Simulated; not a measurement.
# C₃H₃NO: one molecule under many settings

How do the results and run time of C₃H₃NO respond when the settings are drawn wide?

The runs use an electronic-structure code, Gaussian basis; the settings change from run to run.

### 1 The geometry

An earlier PBE0-D4 in a triple-zeta def2 set relaxation fixed the geometry.

SMILES `c1cnoc1`, 8 atoms, charge 0, spin multiplicity 1.

Atoms are counted from 1 here; the program's logs count them from 0.

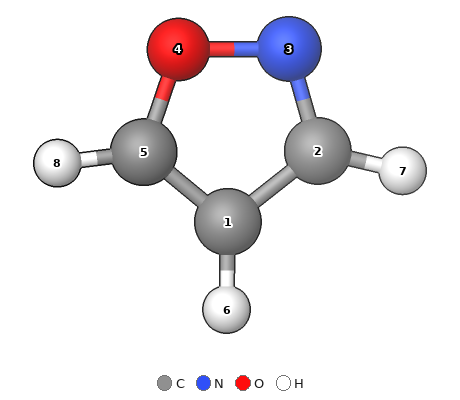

The geometry (carbon grey, nitrogen blue, oxygen red, hydrogen white); atoms are numbered from 1 in the order of the file.

### 2 revPBE/6-31G

Set apart from the defaults: unrestricted orbitals.

Contents of in.yaml:

```yaml
crystal:
  periodic: [false, false, false]
  atoms:
    - {symbol: C, position_ang: [-0.448547, 0.323918, 0.550543]}
    - {symbol: C, position_ang: [0.930358, 0.004242, 0.565420]}
    - {symbol: N, position_ang: [1.319716, -0.531712, -0.555877]}
    - {symbol: O, position_ang: [0.201804, -0.582409, -1.350432]}
    - {symbol: C, position_ang: [-0.833505, -0.073666, -0.683001]}
    - {symbol: H, position_ang: [-1.046654, 0.771892, 1.325232]}
    - {symbol: H, position_ang: [1.652481, 0.146864, 1.356143]}
    - {symbol: H, position_ang: [-1.775645, -0.059127, -1.208028]}
basis:
  gaussian: {orbitals: 6-31G}
magnetization: {spin_polarized: true, initial_magnetization: 0}
hamiltonian: {xc: {name: revPBE}}
```

Started as:

```bash
$ dft run in.yaml --threads 4 --pin off --events-out ev --progress --plain --max-ram 10444MiB
```

What it wrote:

```text
Functional definition: revPBE
  name "revPBE"
  cite "Zhang & Yang, Phys. Rev. Lett. 80, 890 (1998) doi:10.1103/PhysRevLett.80.890"
  cite "Perdew, Burke & Ernzerhof, Phys. Rev. Lett. 77, 3865 (1996) doi:10.1103/PhysRevLett.77.3865"
  parameter kappa = 1.245
  parameter beta = 0.06672455060314922
  exchange = pbe_x(kappa = kappa, mu = beta*pi^2/3)
  correlation = pbe_c(beta = beta)
687 factors; integrals over basis functions are off by at most 2.3e-4 eV
mean field evaluation 1: about -6686.8972 eV, gradient 2.8e1 eV
mean field evaluation 2: about -6683.8698 eV, gradient 3.6e1 eV
mean field evaluation 4: about -6690.9516 eV, gradient 2.6e0 eV
mean field evaluation 8: about -6690.9595 eV, gradient 3.3e-1 eV
mean field evaluation 16: about -6690.9600 eV, gradient 4.0e-5 eV
mean field -6690.95999709 eV, -245.8882445974 hartree, gradient 4.0e-5 eV, S^2 0.000000; 0 other end points of the search recorded, 0 dependent functions left out
reference -6690.96001932 eV, -245.8882454143 hartree; 18, 18 occupied and 33, 33 virtual orbitals, 687 factors
Total energy: -6690.96001932 eV, -245.8882454143 hartree
```

Run time: 0.5 s. Hardware: 4 threads of Arm Neoverse V2, shared host.

⟨S²⟩ 0.000.

### 3 HSE06/def2-TZVPD

Options: density fitting with def2-universal-jkfit, high accuracy.

Changes to in.yaml since step 2:

```diff
@@ -12,4 +12,5 @@
 basis:
-  gaussian: {orbitals: 6-31G}
-magnetization: {spin_polarized: true, initial_magnetization: 0}
-hamiltonian: {xc: {name: revPBE}}
+  gaussian: {orbitals: def2-TZVPD, fitting: {mean_field: def2-universal-jkfit}}
+hamiltonian: {xc: {name: HSE06}}
+accuracy: high
+output: {forces: true}
```

Same command.

What it wrote, cut to the lines that bear on the results:

```text
Functional definition: HSE06
  name "HSE06"
  cite "Heyd, Scuseria & Ernzerhof, J. Chem. Phys. 118, 8207 (2003) doi:10.1063/1.1564060"
  cite "Krukau, Vydrov, Izmaylov & Scuseria, J. Chem. Phys. 125, 224106 (2006) doi:10.1063/1.2404663"
  cite "Heyd & Scuseria, J. Chem. Phys. 120, 7274 (2004) doi:10.1063/1.1668634"
  cite "Ernzerhof & Perdew, J. Chem. Phys. 109, 3313 (1998) doi:10.1063/1.476928"
  cite "Perdew, Burke & Ernzerhof, Phys. Rev. Lett. 77, 3865 (1996) doi:10.1103/PhysRevLett.77.3865"
  parent pbe
[...]
  # The whole range is PBE's own exchange, as in plane waves. The composition of these papers is wPBEh.
[...]
433 factors; integrals over basis functions are off by at most 8.8e-1 eV
433 factors; integrals over basis functions are off by at most 6.6e-9 eV
[...]
mean field -6689.71616759 eV, -245.8425347063 hartree, gradient 3.4e-8 eV, S^2 0.000000; 0 other end points of the search recorded, 0 dependent functions left out
[...]
reference -6689.71617175 eV, -245.8425348595 hartree; 18, 18 occupied and 197, 197 virtual orbitals, 433 factors
Total energy: -6689.71617175 eV, -245.8425348595 hartree
Atom 0 at    -0.448547     0.323918     0.550543 Å, force     0.005155     0.004792     0.015268 eV/Å
Atom 1 at     0.930358     0.004242     0.565420 Å, force     0.009872     0.008150     0.026460 eV/Å
Atom 2 at     1.319716    -0.531712    -0.555877 Å, force     0.029411    -0.007887    -0.002312 eV/Å
Atom 3 at     0.201804    -0.582409    -1.350432 Å, force    -0.010947    -0.006839    -0.023928 eV/Å
Atom 4 at    -0.833505    -0.073666    -0.683001 Å, force    -0.026512    -0.002135    -0.021152 eV/Å
Atom 5 at    -1.046654     0.771892     1.325232 Å, force    -0.005202     0.002936     0.004232 eV/Å
Atom 6 at     1.652481     0.146864     1.356143 Å, force     0.004868     0.000260     0.003545 eV/Å
Atom 7 at    -1.775645    -0.059127    -1.208028 Å, force    -0.006645     0.000724    -0.002112 eV/Å
Dipole moment:    -0.445369     0.241900     0.345330 e Å
```

Wall time 3.2 s (4 threads of Arm Neoverse V2, shared host); peak memory 0.44 GiB.

Largest force 0.034 eV/Å, dipole 2.95 D.

### 4 wB97X/STO-3G

Set apart from the defaults: charge -1, multiplicity 2.

Changes to in.yaml since step 3:

```diff
@@ -12,5 +12,6 @@
 basis:
-  gaussian: {orbitals: def2-TZVPD, fitting: {mean_field: def2-universal-jkfit}}
-hamiltonian: {xc: {name: HSE06}}
-accuracy: high
+  gaussian: {orbitals: STO-3G}
+total_charge: -1
+magnetization: {spin_polarized: true, initial_magnetization: 1}
+hamiltonian: {xc: {name: wB97X}}
 output: {forces: true}
```

Launched as before.

What it wrote, cut to the lines that bear on the results:

```text
Functional definition: wB97X
  name "wB97X"
  cite "Chai & Head-Gordon, J. Chem. Phys. 128, 084106 (2008) doi:10.1063/1.2834918"
  cite "Becke, J. Chem. Phys. 107, 8554 (1997) doi:10.1063/1.475007"
[...]
  # The coefficients of nought are those of the uniform gas.
[...]
      + exact_x_lr(omega)
[...]
      + integral(e_c_pw_opposite_spin*poly(b97_u_opposite, 1, cos1, cos2, cos3, cos4))
402 factors; integrals over basis functions are off by at most 3.7e-5 eV
137 factors; integrals over basis functions are off by at most 1.5e-6 eV
[...]
mean field -6602.54402984 eV, -242.6390177316 hartree, gradient 3.6e-5 eV, S^2 0.774179; 0 other end points of the search recorded, 0 dependent functions left out
[...]
reference -6602.54401537 eV, -242.6390171997 hartree; 19, 18 occupied and 9, 10 virtual orbitals, 402 factors
Total energy: -6602.54401537 eV, -242.6390171997 hartree
Atom 0 at    -0.448547     0.323918     0.550543 Å, force     2.074881     0.665092     2.916726 eV/Å
Atom 1 at     0.930358     0.004242     0.565420 Å, force    -3.123397     2.987843     5.682930 eV/Å
Atom 2 at     1.319716    -0.531712    -0.555877 Å, force     6.471584    -2.728089    -3.030683 eV/Å
Atom 3 at     0.201804    -0.582409    -1.350432 Å, force     0.723279    -2.695684    -6.376150 eV/Å
Atom 4 at    -0.833505    -0.073666    -0.683001 Å, force    -5.704376     1.365395     0.046873 eV/Å
Atom 5 at    -1.046654     0.771892     1.325232 Å, force    -0.209225     0.198984     0.377697 eV/Å
Atom 6 at     1.652481     0.146864     1.356143 Å, force     0.170469     0.140007     0.455202 eV/Å
Atom 7 at    -1.775645    -0.059127    -1.208028 Å, force    -0.403216     0.066452    -0.072593 eV/Å
Dipole moment:    -0.290216     0.116578     0.121362 e Å
```

Wall time 1.4 s (4 threads of Arm Neoverse V2, shared host).

Largest force 7.649 eV/Å, ⟨S²⟩ 0.774.

### 5 wB97X/cc-pVTZ-DK

This run has charge -1, multiplicity 2, atoms shaken by 0.08 Å, a grid of angular degree 11, high accuracy.

Contents of in.yaml:

```yaml
crystal:
  periodic: [false, false, false]
  atoms:
    - {symbol: C, position_ang: [-0.416476, 0.334643, 0.570563]}
    - {symbol: C, position_ang: [0.885517, -0.033850, 0.448856]}
    - {symbol: N, position_ang: [1.275334, -0.511672, -0.530388]}
    - {symbol: O, position_ang: [0.199171, -0.664073, -1.228513]}
    - {symbol: C, position_ang: [-0.837524, -0.081689, -0.545289]}
    - {symbol: H, position_ang: [-1.073951, 0.823893, 1.325974]}
    - {symbol: H, position_ang: [1.668215, 0.076473, 1.398889]}
    - {symbol: H, position_ang: [-1.753610, -0.170603, -1.043895]}
basis:
  gaussian: {orbitals: cc-pVTZ-DK, final_grid: {core_spheres: 5, valence_spheres: 4, degree: 11}}
total_charge: -1
magnetization: {spin_polarized: true, initial_magnetization: 1}
hamiltonian: {xc: {name: wB97X}}
accuracy: high
output: {forces: true}
```

Launched as before.

What it wrote, cut to the lines that bear on the results:

```text
Functional definition: wB97X
  name "wB97X"
  cite "Chai & Head-Gordon, J. Chem. Phys. 128, 084106 (2008) doi:10.1063/1.2834918"
  cite "Becke, J. Chem. Phys. 107, 8554 (1997) doi:10.1063/1.475007"
[...]
  # The coefficients of nought are those of the uniform gas.
[...]
      + exact_x_lr(omega)
[...]
      + integral(e_c_pw_opposite_spin*poly(b97_u_opposite, 1, cos1, cos2, cos3, cos4))
3437 factors; integrals over basis functions are off by at most 2.6e-9 eV
359 factors; integrals over basis functions are off by at most 2.1e-9 eV
[...]
mean field -6694.65969445 eV, -246.0242059679 hartree, gradient 5.6e-8 eV, S^2 0.760662; 2 other end points of the search recorded, 0 dependent functions left out
[...]
reference -6694.65969078 eV, -246.0242058328 hartree; 19, 18 occupied and 173, 174 virtual orbitals, 3437 factors
Total energy: -6694.65969078 eV, -246.0242058328 hartree
Relativity: scalar
Atom 0 at    -0.416476     0.334643     0.570563 Å, force     0.024412     3.350455     7.999143 eV/Å
Atom 1 at     0.885517    -0.033850     0.448856 Å, force     1.513989     6.817068    17.461353 eV/Å
Atom 2 at     1.275334    -0.511672    -0.530388 Å, force     8.282439    -5.379150    -8.436375 eV/Å
Atom 3 at     0.199171    -0.664073    -1.228513 Å, force    -3.585784    -2.131774    -6.195088 eV/Å
Atom 4 at    -0.837524    -0.081689    -0.545289 Å, force    -4.655992    -2.040511    -7.639279 eV/Å
Atom 5 at    -1.073951     0.823893     1.325974 Å, force     1.340526    -0.593712    -0.376500 eV/Å
Atom 6 at     1.668215     0.076473     1.398889 Å, force    -1.757434    -0.027285    -2.366200 eV/Å
Atom 7 at    -1.753610    -0.170603    -1.043895 Å, force    -1.162155     0.004908    -0.447054 eV/Å
Dipole moment:    -0.265774     0.075283     0.141584 e Å
```

Run time: 11 s. Hardware: 4 threads of Arm Neoverse V2, shared host; peak memory 1.2 GiB.

Largest force 18.806 eV/Å, ⟨S²⟩ 0.761.

### 6 r2SCAN/cc-pVDZ

Set apart from the defaults: atoms shaken by 0.15 Å, D3(BJ) dispersion, the search for lower states set to light.

Contents of in.yaml:

```yaml
crystal:
  periodic: [false, false, false]
  atoms:
    - {symbol: C, position_ang: [-0.166469, 0.495039, 0.629362]}
    - {symbol: C, position_ang: [0.904033, 0.116042, 0.477094]}
    - {symbol: N, position_ang: [1.283754, -0.659504, -0.576833]}
    - {symbol: O, position_ang: [0.545313, -0.388708, -1.363105]}
    - {symbol: C, position_ang: [-0.644868, -0.204415, -0.442951]}
    - {symbol: H, position_ang: [-0.882317, 0.698788, 1.386088]}
    - {symbol: H, position_ang: [1.634058, 0.137424, 1.123566]}
    - {symbol: H, position_ang: [-1.817340, -0.387306, -1.253987]}
basis:
  gaussian: {orbitals: cc-pVDZ}
hamiltonian: {xc: {name: r2SCAN}, dispersion: d3bj}
scf: {lower_state_search: light}
output: {forces: true}
```

The command is unchanged.

What it wrote, cut to the lines that bear on the results:

```text
Warning: the engine holds no damping parameters fitted to this dispersion correction and functional, so the run takes those fitted to r2scan beside the three-body term, which d3bj leaves out (hamiltonian.dispersion, under Limitations)
Functional definition: r2SCAN
  name "r2SCAN"
  cite "Furness, Kaplan, Ning, Perdew & Sun, J. Phys. Chem. Lett. 11, 8208 (2020) doi:10.1021/acs.jpclett.0c02405"
  cite "Furness, Kaplan, Ning, Perdew & Sun, J. Phys. Chem. Lett. 11, 9248 (2020) doi:10.1021/acs.jpclett.0c03077"
  parent r2scan
[...]
1047 factors; their error is unknown
[...]
mean field -6682.34057215 eV, -245.5714865732 hartree, gradient 3.3e-5 eV, S^2 0.000000; 0 other end points of the search recorded, 0 dependent functions left out
[...]
reference -6682.34057915 eV, -245.5714868305 hartree; 18, 18 occupied and 67, 67 virtual orbitals, 1047 factors
Total energy: -6682.37784620 eV, -245.5728563695 hartree
Atom 0 at    -0.166469     0.495039     0.629362 Å, force   -21.242447     4.136453     0.336171 eV/Å
Atom 1 at     0.904033     0.116042     0.477094 Å, force    22.797762    -7.638454     0.169283 eV/Å
Atom 2 at     1.283754    -0.659504    -0.576833 Å, force    16.741666     0.387004    11.661863 eV/Å
Atom 3 at     0.545313    -0.388708    -1.363105 Å, force   -17.089912    -0.656334   -11.171851 eV/Å
Atom 4 at    -0.644868    -0.204415    -0.442951 Å, force    -8.830817     1.405342    -9.038948 eV/Å
Atom 5 at    -0.882317     0.698788     1.386088 Å, force    -0.033885     0.924783     1.035816 eV/Å
Atom 6 at     1.634058     0.137424     1.123566 Å, force     4.416827     0.191569     4.274623 eV/Å
Atom 7 at    -1.817340    -0.387306    -1.253987 Å, force     3.240807     1.249636     2.733044 eV/Å
Dipole moment:    -0.293785     0.195525     0.317875 e Å
```

It took 1.2 s on 4 threads of Arm Neoverse V2, shared host.

Largest force 24.044 eV/Å, dipole 2.28 D.

(Part 1 of 2 ends here.)
